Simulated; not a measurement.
# Molecular dynamics, with input and output: CH₉N₄Nb (part 1 of 3)

The run: molecular dynamics of CH₉N₄Nb, SMILES C[N]=[Nb]([NH2])([NH2])[NH2]. Method and program: RKS r2SCAN/def2-SVP.

The geometry comes from this level: PBE0-D4/def2-TZVP. Figures and captions count atoms from 1; the log counts them from 0 in places.

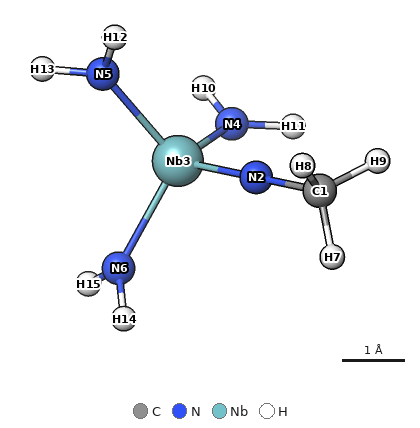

Fig. 1: The input geometry (ball-and-stick view, seen at a tilt; atoms are numbered from 1 in the order of the input). Sticks mark near contacts.

Results in brief

```tsv
quantity	value
outcome	finished
mean temperature over the second half	1225 K
trajectory	50 steps, 50 fs
ensemble	nvt_langevin
temperature in the input	1500 K
time step	1 fs
potential energy (last step)	−8686.8402 eV
SCF solution under orbital rotations (last step)	stable
largest force (length of the vector) (last step)	4.872 eV/Å
dipole moment (last step)	1.17 D
hardware	4 threads of Arm Neoverse V2, 23 GiB of memory available, shared host
wall time	3.7 min (CPU time 14 min)
peak memory	0.25 GiB
```

Notes

So short a trajectory is not equilibrated. The logged temperature at the start can lie below the typed one, since it is counted over all degrees of freedom.

Input file
```yaml
crystal:
  periodic: [false, false, false]
  atoms:
    - {symbol: C, position_ang: [0.070516, -2.066891, 1.492729]}
    - {symbol: N, position_ang: [0.030583, -0.917868, 0.662247]}
    - {symbol: Nb, position_ang: [-0.019164, 0.500152, -0.362077]}
    - {symbol: N, position_ang: [0.324600, -0.101979, -2.234382]}
    - {symbol: N, position_ang: [1.403031, 1.747516, 0.276251]}
    - {symbol: N, position_ang: [-1.835717, 1.307629, -0.177018]}
    - {symbol: H, position_ang: [-0.939444, -2.387301, 1.774914]}
    - {symbol: H, position_ang: [0.627700, -1.869338, 2.416242]}
    - {symbol: H, position_ang: [0.556771, -2.907433, 0.983453]}
    - {symbol: H, position_ang: [0.728539, 0.491544, -2.945985]}
    - {symbol: H, position_ang: [0.319038, -1.056095, -2.560957]}
    - {symbol: H, position_ang: [2.142502, 1.521319, 0.923583]}
    - {symbol: H, position_ang: [1.363855, 2.749892, 0.151859]}
    - {symbol: H, position_ang: [-2.520360, 1.072384, 0.525087]}
    - {symbol: H, position_ang: [-2.274351, 1.865671, -0.896744]}
basis:
  gaussian: {orbitals: def2-SVP}
hamiltonian: {xc: {name: r2SCAN}}
md: {timestep: 1 fs, n_steps: 50, ensemble: nvt_langevin, temperature: 1500, initial_velocities: maxwell_boltzmann, friction: 0.01, seed: 50}
```

Run as:
```bash
dft run in.yaml --threads 4 --pin off --events-out ev --progress --plain --max-ram 11315MiB
```

The program's output
```
Functional definition: r2SCAN
  name "r2SCAN"
  cite "Furness, Kaplan, Ning, Perdew & Sun, J. Phys. Chem. Lett. 11, 8208 (2020) doi:10.1021/acs.jpclett.0c02405"
  cite "Furness, Kaplan, Ning, Perdew & Sun, J. Phys. Chem. Lett. 11, 9248 (2020) doi:10.1021/acs.jpclett.0c03077"
  parent r2scan
  parameter k0 = 0.174
  parameter k1 = 0.065
  parameter a1 = 4.9479
  exchange = r2scan_x(k0 = k0, k1 = k1, a1 = a1)
  correlation = r2scan_c
1645 factors; their error is unknown
mean field evaluation 1: about -8661.5643 eV, gradient 1.2e2 eV
mean field evaluation 2: about -8498.6040 eV, gradient 2.7e2 eV
mean field evaluation 4: about -8686.0441 eV, gradient 3.8e1 eV
mean field evaluation 8: about -8689.2070 eV, gradient 5.8e-1 eV
mean field evaluation 16: about -8689.1473 eV, gradient 1.5e-3 eV
mean field -8689.14727948 eV, -319.3202728053 hartree, gradient 2.0e-5 eV, S^2 0.000000; 0 other end points of the search recorded, 0 dependent functions left out
the calculation of the forces begins
reference -8689.14731037 eV, -319.3202739407 hartree; 28, 28 occupied and 118, 118 virtual orbitals, 1645 factors
md step     0: t =     0.00 fs  T =  1400.0 K  F+E_penalty+E_count = -8689.14727948 eV  E_kin = 2.714460 eV  (33 SCF iters)
these checks for a lower state are left out or cut short: starts, cluster_reference, orbital_swaps, neighbouring_geometries, increment
1645 factors; their error is unknown
mean field -8688.92132769 eV, -319.3119692302 hartree, gradient 1.6e-5 eV, S^2 0.000000; 0 other end points of the search recorded, 0 dependent functions left out
the calculation of the forces begins
reference -8688.92135846 eV, -319.3119703608 hartree; 28, 28 occupied and 118, 118 virtual orbitals, 1645 factors
md step     1: t =     1.00 fs  T =  1243.3 K  F+E_penalty+E_count = -8688.92132769 eV  E_kin = 2.410699 eV  (34 SCF iters)
[... from here on the SCF iterations and repeated set-up lines of each step are left out, up to the last step ...]
md step     2: t =     2.00 fs  T =  1085.8 K  F+E_penalty+E_count = -8688.49846879 eV  E_kin = 2.105348 eV  (33 SCF iters)
md step     3: t =     3.00 fs  T =  1054.4 K  F+E_penalty+E_count = -8688.25111642 eV  E_kin = 2.044366 eV  (33 SCF iters)
md step     4: t =     4.00 fs  T =  1032.6 K  F+E_penalty+E_count = -8688.17400150 eV  E_kin = 2.002191 eV  (34 SCF iters)
md step     5: t =     5.00 fs  T =   992.7 K  F+E_penalty+E_count = -8688.07708828 eV  E_kin = 1.924697 eV  (34 SCF iters)
md step     6: t =     6.00 fs  T =   855.8 K  F+E_penalty+E_count = -8687.90449968 eV  E_kin = 1.659272 eV  (35 SCF iters)
md step     7: t =     7.00 fs  T =   794.4 K  F+E_penalty+E_count = -8687.74500892 eV  E_kin = 1.540285 eV  (35 SCF iters)
md step     8: t =     8.00 fs  T =   843.6 K  F+E_penalty+E_count = -8687.74626488 eV  E_kin = 1.635678 eV  (35 SCF iters)
md step     9: t =     9.00 fs  T =   867.9 K  F+E_penalty+E_count = -8687.94001471 eV  E_kin = 1.682749 eV  (35 SCF iters)
md step    10: t =    10.00 fs  T =   948.9 K  F+E_penalty+E_count = -8688.07827398 eV  E_kin = 1.839773 eV  (35 SCF iters)
md step    11: t =    11.00 fs  T =   883.2 K  F+E_penalty+E_count = -8688.06891823 eV  E_kin = 1.712378 eV  (35 SCF iters)
md step    12: t =    12.00 fs  T =   850.2 K  F+E_penalty+E_count = -8688.04943355 eV  E_kin = 1.648387 eV  (34 SCF iters)
md step    13: t =    13.00 fs  T =   843.8 K  F+E_penalty+E_count = -8688.01056638 eV  E_kin = 1.635977 eV  (35 SCF iters)
md step    14: t =    14.00 fs  T =   794.0 K  F+E_penalty+E_count = -8687.89636916 eV  E_kin = 1.539505 eV  (35 SCF iters)
md step    15: t =    15.00 fs  T =   752.2 K  F+E_penalty+E_count = -8687.70676085 eV  E_kin = 1.458384 eV  (36 SCF iters)
md step    16: t =    16.00 fs  T =   693.9 K  F+E_penalty+E_count = -8687.49151939 eV  E_kin = 1.345381 eV  (35 SCF iters)
md step    17: t =    17.00 fs  T =   614.3 K  F+E_penalty+E_count = -8687.22343300 eV  E_kin = 1.191017 eV  (36 SCF iters)
md step    18: t =    18.00 fs  T =   599.7 K  F+E_penalty+E_count = -8687.12782833 eV  E_kin = 1.162738 eV  (36 SCF iters)
md step    19: t =    19.00 fs  T =   784.9 K  F+E_penalty+E_count = -8687.41547429 eV  E_kin = 1.521825 eV  (36 SCF iters)
md step    20: t =    20.00 fs  T =   951.9 K  F+E_penalty+E_count = -8687.67103916 eV  E_kin = 1.845563 eV  (34 SCF iters)
md step    21: t =    21.00 fs  T =  1057.0 K  F+E_penalty+E_count = -8687.80260946 eV  E_kin = 2.049501 eV  (35 SCF iters)
md step    22: t =    22.00 fs  T =  1020.9 K  F+E_penalty+E_count = -8687.78319354 eV  E_kin = 1.979417 eV  (35 SCF iters)
md step    23: t =    23.00 fs  T =   971.9 K  F+E_penalty+E_count = -8687.61201921 eV  E_kin = 1.884414 eV  (35 SCF iters)
md step    24: t =    24.00 fs  T =   896.2 K  F+E_penalty+E_count = -8687.54529544 eV  E_kin = 1.737549 eV  (35 SCF iters)
md step    25: t =    25.00 fs  T =  1096.1 K  F+E_penalty+E_count = -8687.77296638 eV  E_kin = 2.125227 eV  (35 SCF iters)
md step    26: t =    26.00 fs  T =  1123.7 K  F+E_penalty+E_count = -8687.90286544 eV  E_kin = 2.178734 eV  (35 SCF iters)
md step    27: t =    27.00 fs  T =   948.9 K  F+E_penalty+E_count = -8687.58148674 eV  E_kin = 1.839903 eV  (34 SCF iters)
md step    28: t =    28.00 fs  T =   867.0 K  F+E_penalty+E_count = -8687.31842394 eV  E_kin = 1.681122 eV  (34 SCF iters)
md step    29: t =    29.00 fs  T =  1084.6 K  F+E_penalty+E_count = -8687.57938460 eV  E_kin = 2.102862 eV  (35 SCF iters)
md step    30: t =    30.00 fs  T =  1226.9 K  F+E_penalty+E_count = -8687.76804361 eV  E_kin = 2.378833 eV  (35 SCF iters)
md step    31: t =    31.00 fs  T =  1248.7 K  F+E_penalty+E_count = -8687.74224877 eV  E_kin = 2.421065 eV  (35 SCF iters)
md step    32: t =    32.00 fs  T =  1244.9 K  F+E_penalty+E_count = -8687.63203750 eV  E_kin = 2.413810 eV  (35 SCF iters)
md step    33: t =    33.00 fs  T =  1155.5 K  F+E_penalty+E_count = -8687.59452465 eV  E_kin = 2.240482 eV  (35 SCF iters)
md step    34: t =    34.00 fs  T =  1256.8 K  F+E_penalty+E_count = -8687.72577188 eV  E_kin = 2.436715 eV  (35 SCF iters)
md step    35: t =    35.00 fs  T =  1489.7 K  F+E_penalty+E_count = -8688.00471290 eV  E_kin = 2.888284 eV  (35 SCF iters)
md step    36: t =    36.00 fs  T =  1518.0 K  F+E_penalty+E_count = -8688.06236123 eV  E_kin = 2.943347 eV  (34 SCF iters)
md step    37: t =    37.00 fs  T =  1424.6 K  F+E_penalty+E_count = -8687.66417218 eV  E_kin = 2.762250 eV  (34 SCF iters)
md step    38: t =    38.00 fs  T =  1349.4 K  F+E_penalty+E_count = -8687.57852320 eV  E_kin = 2.616362 eV  (34 SCF iters)
md step    39: t =    39.00 fs  T =  1459.1 K  F+E_penalty+E_count = -8687.75379777 eV  E_kin = 2.829066 eV  (34 SCF iters)
md step    40: t =    40.00 fs  T =  1374.6 K  F+E_penalty+E_count = -8687.56938762 eV  E_kin = 2.665270 eV  (34 SCF iters)
md step    41: t =    41.00 fs  T =  1120.8 K  F+E_penalty+E_count = -8687.22721172 eV  E_kin = 2.173167 eV  (34 SCF iters)
md step    42: t =    42.00 fs  T =  1036.3 K  F+E_penalty+E_count = -8687.06166562 eV  E_kin = 2.009296 eV  (35 SCF iters)
md step    43: t =    43.00 fs  T =  1076.9 K  F+E_penalty+E_count = -8687.19075796 eV  E_kin = 2.087999 eV  (35 SCF iters)
md step    44: t =    44.00 fs  T =  1278.2 K  F+E_penalty+E_count = -8687.50208209 eV  E_kin = 2.478227 eV  (34 SCF iters)
md step    45: t =    45.00 fs  T =  1396.1 K  F+E_penalty+E_count = -8687.61756839 eV  E_kin = 2.706954 eV  (35 SCF iters)
md step    46: t =    46.00 fs  T =  1217.0 K  F+E_penalty+E_count = -8687.15841474 eV  E_kin = 2.359606 eV  (34 SCF iters)
md step    47: t =    47.00 fs  T =  1096.2 K  F+E_penalty+E_count = -8686.83306980 eV  E_kin = 2.125502 eV  (34 SCF iters)
md step    48: t =    48.00 fs  T =  1305.4 K  F+E_penalty+E_count = -8687.18759772 eV  E_kin = 2.530957 eV  (33 SCF iters)
md step    49: t =    49.00 fs  T =  1280.9 K  F+E_penalty+E_count = -8687.19556477 eV  E_kin = 2.483595 eV  (34 SCF iters)
these checks for a lower state are left out or cut short: starts, cluster_reference, orbital_swaps, neighbouring_geometries, increment
1645 factors; their error is unknown
mean field evaluation 416: about -8686.9097 eV, gradient 1.0e-1 eV
mean field -8686.84021057 eV, -319.2354895866 hartree, gradient 2.3e-5 eV, S^2 0.000000; 0 other end points of the search recorded, 0 dependent functions left out
the calculation of the forces begins
reference -8686.84023911 eV, -319.2354906356 hartree; 28, 28 occupied and 118, 118 virtual orbitals, 1645 factors
1645 factors; their error is unknown
mean field -8686.84021057 eV, -319.2354895866 hartree, gradient 3.6e-5 eV, S^2 0.000000; 1 other end points of the search recorded, 0 dependent functions left out
the calculation of the forces begins
reference -8686.84023911 eV, -319.2354906356 hartree; 28, 28 occupied and 118, 118 virtual orbitals, 1645 factors
md step    50: t =    50.00 fs  T =  1161.0 K  F+E_penalty+E_count = -8686.84021057 eV  E_kin = 2.251091 eV  (35 SCF iters)
```

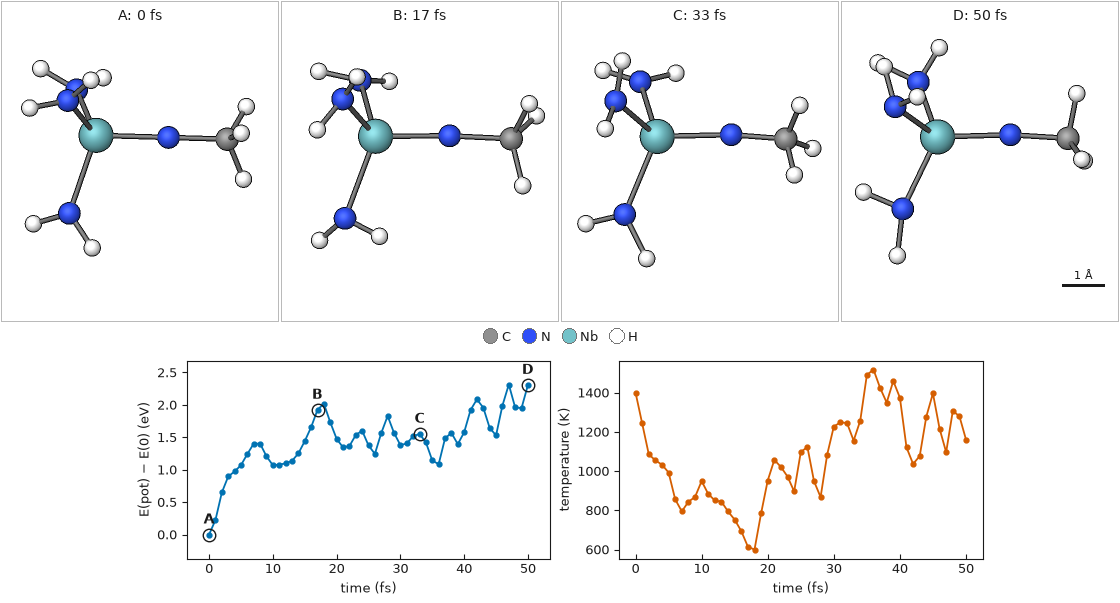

Fig. 2: Frames of the molecular dynamics (ball-and-stick, seen at a tilt) above the curves, on which the letters mark them. The trajectory kept here has 51 frames over 50 fs. The temperature starts at 1400 K, ranges from 600 to 1518 K and averages 1225 K over the second half. The potential energy ends 2.307 eV above its first value. After an unweighted best fit of the last frame on the first, the root-mean-square displacement is 0.90 Å, and H12 has moved furthest (1.64 Å).

```
Total energy: -8686.84023911 eV, -319.2354906356 hartree
Atom 0 at     0.240501    -2.053058     1.601677 Å, force    -0.498902     0.007844    -0.389202 eV/Å
Atom 1 at     0.052487    -1.054979     0.577738 Å, force     0.247637     0.677803     2.064008 eV/Å
Atom 2 at    -0.048200     0.497319    -0.239324 Å, force     0.820181     0.637199     0.356443 eV/Å
Atom 3 at     0.377571    -0.021184    -2.081178 Å, force     0.149410     3.164107    -2.474035 eV/Å
Atom 4 at     1.362523     1.978149     0.126536 Å, force     2.412364    -1.435142     0.596593 eV/Å
Atom 5 at    -1.489428     1.683994     0.266055 Å, force    -4.581750     1.354719     0.952009 eV/Å
Atom 6 at     0.332641    -1.761259     2.746258 Å, force    -0.806888     0.039970    -1.997173 eV/Å
Atom 7 at     1.288959    -2.374018     1.372571 Å, force    -0.778341    -1.226480     0.248087 eV/Å
Atom 8 at    -0.689322    -2.714302     1.346302 Å, force     2.039133    -0.097711     1.226467 eV/Å
Atom 9 at     0.742980     0.727166    -2.766751 Å, force    -1.412415    -0.839762     1.036479 eV/Å
Atom 10 at     1.148345    -0.613629    -2.164919 Å, force     1.373092    -2.397058     0.050247 eV/Å
Atom 11 at     2.004710     1.833542    -0.702564 Å, force    -0.442650     0.346713     0.887827 eV/Å
Atom 12 at     2.054954     1.887941     0.957827 Å, force    -1.494345     0.402168    -1.525392 eV/Å
Atom 13 at    -2.509200     2.006368     0.656169 Å, force     3.379742    -1.250609    -1.231464 eV/Å
Atom 14 at    -1.209520     2.390389    -0.428185 Å, force    -0.406270     0.616241     0.199107 eV/Å
Dipole moment:     0.208411     0.100726    -0.077794 e Å
```

Trajectory as extended XYZ (Å, eV, eV/Å), 31 of the 51 frames kept, from step=0 to step=50
```
15
Properties=species:S:1:pos:R:3:forces:R:3 step=0 time_fs=0.0 energy=-8689.14728 temperature=1400.0
C     0.0705   -2.0669    1.4927   -0.0080   0.2352  -0.1695
N     0.0306   -0.9179    0.6622    0.0144  -0.4092   0.2953
Nb   -0.0192    0.5002   -0.3621   -0.0148   0.4468  -0.3230
N     0.3246   -0.1020   -2.2344   -0.1405   0.1225   0.3230
N     1.4030    1.7475    0.2763   -0.2149  -0.2444  -0.1815
N    -1.8357    1.3076   -0.1770    0.3621  -0.0859   0.0086
H    -0.9394   -2.3873    1.7749   -0.2783  -0.1319   0.1102
H     0.6277   -1.8693    2.4162    0.1563   0.0111   0.2863
H     0.5568   -2.9074    0.9835    0.1354  -0.2764  -0.1102
H     0.7285    0.4915   -2.9460    0.1693   0.1933  -0.3066
H     0.3190   -1.0561   -2.5610    0.0087  -0.3817  -0.1959
H     2.1425    1.5213    0.9236    0.3348  -0.0368   0.2659
H     1.3639    2.7499    0.1519    0.0187   0.3998  -0.0142
H    -2.5204    1.0724    0.5251   -0.3269  -0.0549   0.2721
H    -2.2744    1.8657   -0.8967   -0.2162   0.2125  -0.2604
15
Properties=species:S:1:pos:R:3:forces:R:3 step=2 time_fs=2.0 energy=-8688.49847 temperature=1085.8
C     0.0713   -2.0690    1.4800   -1.9532  -2.7410  -0.3885
N     0.0199   -0.9622    0.6631   -0.1819   1.7723  -1.5710
Nb   -0.0168    0.5081   -0.3595   -0.4065  -1.4124  -0.1329
N     0.3405   -0.1229   -2.2329    0.4751   2.7858  -0.2190
N     1.4031    1.7409    0.2464    1.7180  -2.2518   1.5742
N    -1.8336    1.3396   -0.1598   -2.3495   0.3087  -0.0411
H    -0.9624   -2.3957    1.8863    0.8339   0.4425  -0.6424
H     0.5761   -1.8062    2.3699    1.3885  -0.1216   1.5107
H     0.4589   -3.0531    0.9852   -0.1058   1.5091   0.6892
H     0.7128    0.4655   -3.0152   -0.3113  -0.1990   1.0090
H     0.2979   -1.0066   -2.6372   -0.2438  -2.4053  -0.5683
H     2.1574    1.4985    0.9601   -1.2482   0.5671  -1.2937
H     1.2902    2.7113    0.1889   -0.0605   2.1154  -0.0200
H    -2.5090    0.9856    0.6179    1.2885   1.0093  -1.9412
H    -2.3810    1.8850   -0.9369    1.1567  -1.3791   2.0350
```
